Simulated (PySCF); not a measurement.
# C3H5Cl (SMILES C/C=C/Cl) at r2SCAN/6-311G(d,p)

What is the vertical ionisation energy of C3H5Cl at r2SCAN/6-311G**? 

Program for the calculation: PySCF 2.14.0.

## Step 1: Starting point

C3H5Cl: 9 atoms, total charge 0, spin state singlet. SMILES: `C/C=C/Cl`. The coordinates come from a GFN2-xTB relaxation.

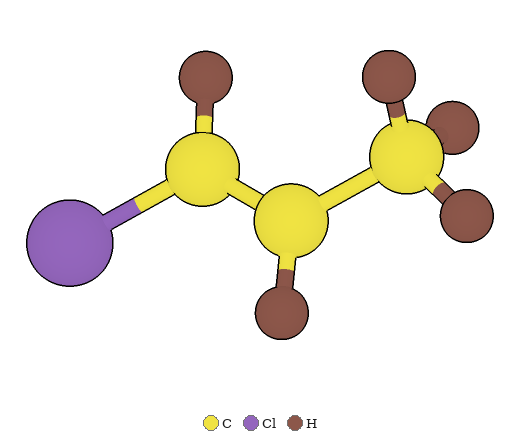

Viewed from a chosen angle; carbon yellow, chlorine purple, hydrogen brown.

## Step 2: A single-point energy at r2SCAN/6-311G(d,p)

The input, input.py:

```python
from pyscf import gto, dft

mol = gto.Mole()
mol.atom = '''
C      0.265714     2.055096    -0.930955
C     -0.175272    -0.724181    -0.630186
C     -0.174308    -1.863459     1.591886
Cl    -0.689202    -5.060346     1.935098
H      0.176198     2.588811    -2.909668
H     -1.149879     3.130879     0.103651
H      2.112657     2.580213    -0.192865
H     -0.504406    -1.809866    -2.326517
H      0.138498    -0.897129     3.359536
'''
mol.verbose = 4
mol.unit = 'bohr'
mol.max_memory = 1860
mol.basis = '6-311g**'
mol.build()

mf = dft.RKS(mol)
mf.xc = 'r2scan'
mf.grids.level = 4
mf.conv_tol = 1e-10
mf.kernel()
if not mf.converged:
    mf = mf.newton().run(mf.mo_coeff, mf.mo_occ)

e_tot = mf.e_tot
print('E = %.10f Eh' % e_tot)
```

Run with:

```console
$ OMP_NUM_THREADS=1 python input.py
```

Output:

```text
PySCF version 2.14.0

[INPUT] num. atoms = 9
[INPUT] num. electrons = 40
[INPUT] charge = 0
[INPUT] spin (= nelec alpha-beta = 2S) = 0
[INPUT] symmetry False subgroup None
[INPUT] Mole.unit = bohr
[INPUT] Symbol           X                Y                Z      unit          X                Y                Z       unit  Magmom
[INPUT]  1 C      0.140609793422   1.087509969453  -0.492640170392 AA    0.265714000000   2.055096000000  -0.930955000000 Bohr   0.0
[INPUT]  2 C     -0.092749948112  -0.383220081781  -0.333480069841 AA   -0.175272000000  -0.724181000000  -0.630186000000 Bohr   0.0
[INPUT]  3 C     -0.092239821281  -0.986100036284   0.842389793583 AA   -0.174308000000  -1.863459000000   1.591886000000 Bohr   0.0
[INPUT]  4 Cl    -0.364709992120  -2.677819782570   1.024009762497 AA   -0.689202000000  -5.060346000000   1.935098000000 Bohr   0.0
[INPUT]  5 H      0.093239966210   1.369939784579  -1.539729996943 AA    0.176198000000   2.588811000000  -2.909668000000 Bohr   0.0
[INPUT]  6 H     -0.608489762115   1.656789816948   0.054849747089 AA   -1.149879000000   3.130879000000   0.103651000000 Bohr   0.0
[INPUT]  7 H      1.117969938891   1.365389918920  -0.102059762784 AA    2.112657000000   2.580213000000  -0.192865000000 Bohr   0.0
[INPUT]  8 H     -0.266920160251  -0.957739842019  -1.231139777218 AA   -0.504406000000  -1.809866000000  -2.326517000000 Bohr   0.0
[INPUT]  9 H      0.073289985358  -0.474740222055   1.777789890465 AA    0.138498000000  -0.897129000000   3.359536000000 Bohr   0.0

nuclear repulsion = 142.452569574955
number of shells = 56
number of NR pGTOs = 181
number of NR cGTOs = 110
basis = 6-311g**
ecp = {}

******** <class 'pyscf.dft.rks.RKS'> ********
method = RKS
initial guess = minao
damping factor = 0
level_shift factor = 0
DIIS = <class 'pyscf.scf.diis.CDIIS'>
diis_start_cycle = 1
diis_space = 8
diis_damp = 0
SCF conv_tol = 1e-10
SCF conv_tol_grad = None
SCF max_cycles = 50
direct_scf = True
direct_scf_tol = 1e-13
XC library pyscf.dft.libxc version 7.0.0
    S. Lehtola, C. Steigemann, M. J.T. Oliveira, and M. A.L. Marques.,  SoftwareX 7, 1–5 (2018)
XC functionals = r2scan
    J. W. Furness, A. D. Kaplan, J. Ning, J. P. Perdew, and J. Sun.,  J. Phys. Chem. Lett. 11, 8208-8215 (2020)
    J. W. Furness, A. D. Kaplan, J. Ning, J. P. Perdew, and J. Sun.,  J. Phys. Chem. Lett. 11, 9248-9248 (2020)
    J. W. Furness, A. D. Kaplan, J. Ning, J. P. Perdew, and J. Sun.,  J. Phys. Chem. Lett. 11, 8208-8215 (2020)
    J. W. Furness, A. D. Kaplan, J. Ning, J. P. Perdew, and J. Sun.,  J. Phys. Chem. Lett. 11, 9248-9248 (2020)
radial grids:
    Treutler-Ahlrichs [JCP 102, 346 (1995); DOI:10.1063/1.469408] (M4) radial grids

becke partition: Becke, JCP 88, 2547 (1988); DOI:10.1063/1.454033
pruning grids: <function nwchem_prune>
grids dens level: 4
symmetrized grids: False
atomic radii adjust function: <function treutler_atomic_radii_adjust>
small_rho_cutoff = 0
Set gradient conv threshold to 1e-05
Initial guess from minao.
tot grids = 193056
init E= -577.647893050642
  HOMO = -0.287690972080406  LUMO = -0.084357682542004  gap/eV = 5.53298
cycle= 1 E= -577.398714626064  delta_E= 0.249  |g|= 0.372  |ddm|= 2.39
  HOMO = -0.181588935162339  LUMO = 0.0162711900615677  gap/eV = 5.38405
cycle= 2 E= -577.364197819111  delta_E= 0.0345  |g|= 0.503  |ddm|= 0.634
  HOMO = -0.220277333759609  LUMO = -0.0281817307781606  gap/eV = 5.22719
cycle= 3 E= -577.427764671879  delta_E= -0.0636  |g|= 0.149  |ddm|= 0.472
  HOMO = -0.227696478794656  LUMO = -0.0326359358067124  gap/eV = 5.30787
cycle= 4 E= -577.433779262015  delta_E= -0.00601  |g|= 0.0412  |ddm|= 0.154
  HOMO = -0.226420995362288  LUMO = -0.0304577004480284  gap/eV = 5.33243
cycle= 5 E= -577.434161266523  delta_E= -0.000382  |g|= 0.0147  |ddm|= 0.046
  HOMO = -0.226382774742083  LUMO = -0.0312143029550574  gap/eV = 5.31080
cycle= 6 E= -577.434215544678  delta_E= -5.43e-05  |g|= 0.00256  |ddm|= 0.02
  HOMO = -0.226277534757971  LUMO = -0.0310393916706271  gap/eV = 5.31270
cycle= 7 E= -577.434216900903  delta_E= -1.36e-06  |g|= 0.000812  |ddm|= 0.00242
  HOMO = -0.226371652102001  LUMO = -0.0311385436634255  gap/eV = 5.31256
cycle= 8 E= -577.43421705947  delta_E= -1.59e-07  |g|= 0.000157  |ddm|= 0.000728
  HOMO = -0.226359243740999  LUMO = -0.0311274397413431  gap/eV = 5.31253
cycle= 9 E= -577.434217065622  delta_E= -6.15e-09  |g|= 2.6e-05  |ddm|= 0.000191
  HOMO = -0.226361602805245  LUMO = -0.0311297392558193  gap/eV = 5.31253
cycle= 10 E= -577.434217065785  delta_E= -1.63e-10  |g|= 5.75e-06  |ddm|= 4.22e-05
  HOMO = -0.226362111664292  LUMO = -0.0311300509174316  gap/eV = 5.31253
cycle= 11 E= -577.434217065797  delta_E= -1.14e-11  |g|= 1.15e-06  |ddm|= 9.07e-06
  HOMO = -0.226361802669798  LUMO = -0.0311297887404048  gap/eV = 5.31253
Extra cycle  E= -577.434217065796  delta_E= 6.82e-13  |g|= 1.06e-06  |ddm|= 2.28e-06
converged SCF energy = -577.434217065796
E = -577.4342170658 Eh
```

It took 40 s on 1 thread of Arm Neoverse V1, shared host; peak memory 0.6 GiB.

## Step 3: The doublet cation, same level

The input, run.py:

```python
from pyscf import gto, dft

molecule = gto.M(
    atom='''
C        0.140610       1.087510      -0.492640
C       -0.092750      -0.383220      -0.333480
C       -0.092240      -0.986100       0.842390
Cl      -0.364710      -2.677820       1.024010
H        0.093240       1.369940      -1.539730
H       -0.608490       1.656790       0.054850
H        1.117970       1.365390      -0.102060
H       -0.266920      -0.957740      -1.231140
H        0.073290      -0.474740       1.777790
''',
    verbose=3,
    basis='6-311g**',
    spin=1,
    charge=1,
    max_memory=1860,
)

mf = dft.UKS(molecule)
mf.xc = 'r2scan'
mf.grids.level = 4
mf.conv_tol = 1e-10
mf.kernel()
if not mf.converged:
    mf = mf.newton().run(mf.mo_coeff, mf.mo_occ)

energy = mf.e_tot
print('Final energy', energy)
```

Run with:

```console
$ OMP_NUM_THREADS=1 python run.py
```

Output:

```text
WARN: HOMO -0.287690948524218 >= LUMO -0.287690948524219

converged SCF energy = -577.095314827679  <S^2> = 0.75319145  2S+1 = 2.0031889
Final energy -577.0953148276794
```

Wall time 83 s (1 thread of Arm Neoverse V1, shared host); peak memory 0.64 GiB.

## Step 4: What came out

Level: r2SCAN/6-311G**.

| quantity | value |
| --- | --- |
| singlet C3H5Cl: total energy | -577.43422 Eh |
| singlet C3H5Cl: dipole moment | 2.07 D |
| singlet C3H5Cl: HOMO energy | -6.16 eV |
| singlet C3H5Cl: LUMO energy | -0.85 eV |
| singlet C3H5Cl: HOMO–LUMO gap | 5.31 eV |
| doublet cation: total energy | -577.09531 Eh |
| doublet cation: HOMO energy (highest over α and β) | -13.66 eV |
| doublet cation: LUMO energy (lowest over α and β) | -12.24 eV |
| doublet cation: ⟨S²⟩ | 0.753 |
| vertical ionisation energy (to the doublet cation) | 9.222 eV |

In words: Removing an electron at fixed nuclei costs 9.22 eV (213 kcal/mol). The negative HOMO energy of the first species, 6.16 eV, lies 3.06 eV below that difference. Mulliken charges (doublet cation) run from -0.32 on C1 to +0.30 on Cl4.
